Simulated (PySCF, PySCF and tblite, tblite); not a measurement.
# C₇H₁₀O: conformers and averaged spectra, part 2 of 2

PySCF and tblite. Atoms count from 0. Earlier steps stand in the parts before.

## Step 7: Single-point energy, conformer 1: CAM-B3LYP/def2-TZVP in chloroform

Job settings and geometry (Å):

```
{"job": {"xc": "CAM-B3LYP", "basis": "def2-TZVP", "solvent": "chloroform", "kind": "sp"}, "charge": 0, "multiplicity": 1}
O      0.188320    -0.742277    -1.281195
C      0.033749    -0.151831    -0.229518
C      1.196011     0.251493     0.608461
C      2.456546     0.655955    -0.125668
C      2.410230    -0.649844     0.571146
C     -1.323891     0.201579     0.268416
C     -2.448325    -0.748864    -0.078572
C     -2.362669     0.555616    -0.774036
H      0.969352     0.763133     1.546731
H      2.385492     0.645280    -1.216406
H      3.043227     1.470587     0.305786
H      2.305785    -1.544053    -0.048763
H      2.965165    -0.776781     1.503739
H     -1.373078     0.719470     1.229092
H     -3.222901    -0.900784     0.676945
H     -2.149028    -1.636757    -0.641549
H     -3.074875     1.343899    -0.518380
H     -2.007871     0.550496    -1.807890
```

Output:

```text
coarse grid: 14888 points
cycle   1  E = -347.7555957615  dE =  1.573e+00  |g| = 8.352e-01  |ddm| = 3.229e+00
cycle   2  E = -347.5637315041  dE =  1.919e-01  |g| = 1.364e+00  |ddm| = 3.345e+00
cycle   3  E = -347.8903797638  dE = -3.266e-01  |g| = 8.314e-02  |ddm| = 2.400e+00
cycle   4  E = -347.8916956598  dE = -1.316e-03  |g| = 4.793e-02  |ddm| = 1.284e-01
cycle   5  E = -347.8922346913  dE = -5.390e-04  |g| = 6.023e-03  |ddm| = 3.979e-02
cycle   6  E = -347.8922464478  dE = -1.176e-05  |g| = 2.409e-03  |ddm| = 1.143e-02
cycle   7  E = -347.8922482262  dE = -1.778e-06  |g| = 9.723e-04  |ddm| = 7.948e-03
final grid: 143384 points
cycle   8  E = -347.8846948942  dE = -5.768e-05  |g| = 4.667e-03  |ddm| = 5.875e-02
cycle   9  E = -347.8846953464  dE = -4.522e-07  |g| = 4.760e-03  |ddm| = 1.098e-02
cycle  10  E = -347.8847001909  dE = -4.844e-06  |g| = 1.005e-03  |ddm| = 3.548e-03
cycle  11  E = -347.8847003395  dE = -1.486e-07  |g| = 3.710e-04  |ddm| = 1.368e-03
cycle  12  E = -347.8847003654  dE = -2.593e-08  |g| = 6.152e-05  |ddm| = 7.571e-04
cycle  13  E = -347.8847003664  dE = -1.012e-09  |g| = 2.071e-05  |ddm| = 1.330e-04
cycle  14  E = -347.8847003666  dE = -1.705e-10  |g| = 6.313e-06  |ddm| = 5.154e-05
converged SCF energy = -347.8847003666
```

Run time: 35 s. Hardware: 1 thread of Arm Neoverse V1, shared host; peak memory 1.5 GiB.

Key values: HOMO -8.77 eV, LUMO 0.66 eV; dipole 3.49 D.

## Step 8: Couplings, conformer 1: B3LYP/pcSseg-1+pcJ-1

The job, as its differences from that of step 7:

```diff
@@ -1,2 +1,2 @@
-{"job": {"xc": "CAM-B3LYP", "basis": "def2-TZVP", "solvent": "chloroform", "kind": "sp"}, "charge": 0, "multiplicity": 1}
+{"job": {"xc": "B3LYP", "basis": {"default": "pcSseg-1", "H": "pcJ-1"}, "nuclei": ["H", "F", "P", "Si", "B"], "kind": "j"}, "charge": 0, "multiplicity": 1}
 O      0.188320    -0.742277    -1.281195
```

Output:

```text
coarse grid: 14888 points
cycle   1  E = -347.6860767478  dE =  1.243e+00  |g| = 8.712e-01  |ddm| = 3.417e+00
cycle   2  E = -347.1424817804  dE =  5.436e-01  |g| = 1.862e+00  |ddm| = 2.833e+00
cycle   3  E = -347.8266111778  dE = -6.841e-01  |g| = 2.384e-01  |ddm| = 2.307e+00
cycle   4  E = -347.8390773843  dE = -1.247e-02  |g| = 8.408e-02  |ddm| = 2.768e-01
cycle   5  E = -347.8406832651  dE = -1.606e-03  |g| = 1.347e-02  |ddm| = 7.413e-02
cycle   6  E = -347.8407176032  dE = -3.434e-05  |g| = 5.845e-03  |ddm| = 1.758e-02
cycle   7  E = -347.8407257739  dE = -8.171e-06  |g| = 1.153e-03  |ddm| = 7.046e-03
final grid: 143384 points
cycle   8  E = -347.9162927534  dE = -5.325e-05  |g| = 7.878e-03  |ddm| = 3.430e-02
cycle   9  E = -347.9162654013  dE =  2.735e-05  |g| = 1.403e-02  |ddm| = 1.763e-02
cycle  10  E = -347.9163060499  dE = -4.065e-05  |g| = 2.605e-03  |ddm| = 1.250e-02
cycle  11  E = -347.9163073500  dE = -1.300e-06  |g| = 1.663e-04  |ddm| = 2.229e-03
cycle  12  E = -347.9163073532  dE = -3.131e-09  |g| = 1.249e-04  |ddm| = 2.888e-04
cycle  13  E = -347.9163073569  dE = -3.768e-09  |g| = 2.071e-05  |ddm| = 1.467e-04
cycle  14  E = -347.9163073570  dE = -9.311e-11  |g| = 6.732e-06  |ddm| = 2.492e-05
converged SCF energy = -347.9163073570

Indirect spin-spin couplings (Hz)
  i      j    bonds     total        FC       PSO       DSO        SD
  8 H    9 H    3      4.592     4.903     2.240    -2.550         -
  8 H   10 H    3      8.796     8.816     0.100    -0.119         -
  8 H   11 H    3      4.675     4.986     2.245    -2.556         -
  8 H   12 H    3      8.670     8.692     0.109    -0.131         -
  8 H   13 H    4      0.468     0.131    -1.895     2.232         -
  8 H   15 H    5     -0.213    -0.046     0.748    -0.914         -
  8 H   17 H    5     -0.213    -0.048     0.739    -0.905         -
  9 H   10 H    2     -3.682    -3.519     2.743    -2.906         -
  9 H   11 H    3     11.065    11.095     0.003    -0.034         -
  9 H   12 H    3      7.637     8.023     2.356    -2.743         -
  9 H   13 H    5     -0.212    -0.047     0.735    -0.900         -
 10 H   11 H    3      7.692     8.079     2.358    -2.745         -
 10 H   12 H    3     10.168    10.283     0.362    -0.477         -
 11 H   12 H    2     -3.690    -3.526     2.747    -2.911         -
 11 H   13 H    5     -0.214    -0.047     0.751    -0.918         -
 13 H   14 H    3      8.698     8.720     0.107    -0.128         -
 13 H   15 H    3      4.677     4.988     2.245    -2.556         -
 13 H   16 H    3      8.793     8.812     0.099    -0.118         -
 13 H   17 H    3      4.608     4.919     2.241    -2.551         -
 14 H   15 H    2     -3.700    -3.536     2.747    -2.910         -
 14 H   16 H    3     10.173    10.288     0.361    -0.476         -
 14 H   17 H    3      7.633     8.020     2.357    -2.744         -
 15 H   16 H    3      7.690     8.077     2.358    -2.745         -
 15 H   17 H    3     11.065    11.096     0.005    -0.036         -
 16 H   17 H    2     -3.688    -3.525     2.744    -2.908         -
```

Wall time 44 s (1 thread of Arm Neoverse V1, shared host); peak memory 1.1 GiB.

This run: HOMO -6.97 eV, LUMO -0.66 eV; dipole 2.70 D.

## Step 9: Averages: properties at wB97X-D/pcSseg-1 in chloroform

Job settings and geometry (Å):

```
{"job": {"study": "conf", "smiles": "O=C(C1CC1)C1CC1", "search": {"seed": 2775, "n_embed": 90, "ff_keep": 18, "window": 3.0, "nmax": 8, "temps": [180, 230, 298.15, 330, 400], "t_ref": 298.15, "order": 0.001, "geom": true}, "level": {"nmr": {"xc": "wB97X-D", "basis": "pcSseg-1", "solvent": "chloroform"}, "sp": {"xc": "CAM-B3LYP", "basis": "def2-TZVP", "solvent": "chloroform"}, "j": {"xc": "B3LYP", "basis": {"default": "pcSseg-1", "H": "pcJ-1"}, "nuclei": ["H", "F", "P", "Si", "B"], "top": 4}}, "kind": "conf"}, "charge": 0, "multiplicity": 1}
O      0.188320    -0.742277    -1.281195
C      0.033749    -0.151831    -0.229518
C      1.196011     0.251493     0.608461
C      2.456546     0.655955    -0.125668
C      2.410230    -0.649844     0.571146
C     -1.323891     0.201579     0.268416
C     -2.448325    -0.748864    -0.078572
C     -2.362669     0.555616    -0.774036
H      0.969352     0.763133     1.546731
H      2.385492     0.645280    -1.216406
H      3.043227     1.470587     0.305786
H      2.305785    -1.544053    -0.048763
H      2.965165    -0.776781     1.503739
H     -1.373078     0.719470     1.229092
H     -3.222901    -0.900784     0.676945
H     -2.149028    -1.636757    -0.641549
H     -3.074875     1.343899    -0.518380
H     -2.007871     0.550496    -1.807890
```

Output:

```text
conformer  sym    E(xTB)   E(DFT)   G(298.15 K)  weight  dipole/D
    1     C2v     0.000    0.000    0.000   1.0000    3.489

mean shielding (ppm) by class
class atoms           180 K      230 K   298.15 K      330 K      400 K
  0 O  0            -179.88    -179.88    -179.88    -179.88    -179.88
  1 C  1            -37.935    -37.935    -37.935    -37.935    -37.935
  2 C  2,5          161.556    161.556    161.556    161.556    161.556
  3 C  3,4,6        170.375    170.375    170.375    170.375    170.375
  4 H  8,13          29.305     29.305     29.305     29.305     29.305
  5 H  9,11,15       30.402     30.402     30.402     30.402     30.402
  6 H  10,12,14      30.359     30.359     30.359     30.359     30.359
```

It took 1.9 min on 1 thread of Arm Neoverse V1, shared host. This counts the runs that the step sums up.

The search (ETKDG and KDG, MMFF94s, GFN2-xTB) embedded 90 structures, kept 3 distinct ones after the force field and 1 after xTB; 1 was carried on (window 3.0 kcal/mol at the search's own energies). Energies: CAM-B3LYP/def2-TZVP in chloroform with D3(BJ).

Conformer by conformer (298 K):

| no. | group | mirror pair | ΔE xTB | ΔE DFT | ΔG | weight (%) | μ (D) | O0–C1–C2–C3 (°) | O0–C1–C5–C6 (°) | A, B, C (GHz) |
| --- | --- | --- | --- | --- | --- | --- | --- | --- | --- | --- |
| 1 | C2v | no | 0.00 | 0.00 | 0.00 | 100.0 | 3.49 | 34 | 32 | 5.64, 1.19, 1.16 |

Energies in kcal/mol. ΔG holds xTB vibrations and rotation, symmetry numbers and mirror pairs.

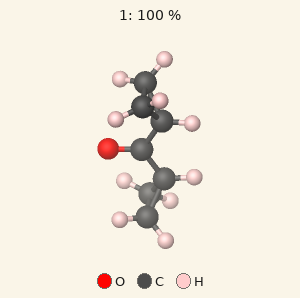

The one conformer.

Shifts against references run at the same level (¹H TMS 31.36, ¹³C TMS 185.3, ¹⁷O H2O 339.6 ppm of shielding), by class of atoms, at 298 K:

| atoms | environment | average | measured |
| --- | --- | --- | --- |
| C1 | ketone carbonyl carbon | 223.2 | – |
| C2, C5 | three-membered-ring carbon | 23.7 | – |
| C3, C4, C6, C7 | three-membered-ring carbon | 14.9 | – |
| H8, H13 | hydrogen on a three-membered-ring carbon | 2.06 | 1.70 |
| H10, H12, H14, H16 | hydrogen on a three-membered-ring carbon | 1.00 | – |
| H9, H11, H15, H17 | hydrogen on a three-membered-ring carbon | 0.96 | – |
| O0 | ketone oxygen | 519.5 | – |

Measured: solution, not stated per compound (mostly CDCl3 or CCl4); Pretsch, Buehlmann, Badertscher, Structure Determination of Organic Compounds, 4th ed. (2009).

Couplings (Hz, B3LYP/pcSseg-1+pcJ-1; one pair named for each class), from conformers that hold 100 % of the weight:

| pair | bonds | average |
| --- | --- | --- |
| H9–H10 | 2 | -3.7 |
| H9–H11 | 3 | 11.1 |
| H10–H12 | 3 | 10.2 |
| H8–H10 | 3 | 8.7 |
| H9–H12 | 3 | 7.7 |
| H8–H9 | 3 | 4.6 |

Effective distances for nuclear Overhauser effects, ⟨r⁻⁶⟩^(−1/6) over all pairs of two classes (Å): H9···H10 2.32; H8···H10 2.82; H8···H9 3.43.

## Step 10: Results

The summary covers parts 1 to 2.

```
                                            quantity                                                  value
                                          conformers  1; the first in weight is no. 1 (C2v), 100 % at 298 K
                             root-mean-square dipole                                                 3.49 D
averaged ¹³C shifts (wB97X-D/pcSseg-1 in chloroform)                                  223.2, 23.7, 14.9 ppm
 averaged ¹H shifts (wB97X-D/pcSseg-1 in chloroform)                                   2.06, 1.00, 0.96 ppm
             stages that failed or stayed incomplete                                                      1
```

What this shows: The search found one conformer in the window, so the averages are its own values. Against 1 measured ¹H shift the average misses by 0.36 ppm. Vibration is missing from the shifts, so part of that gap is not the functional's.
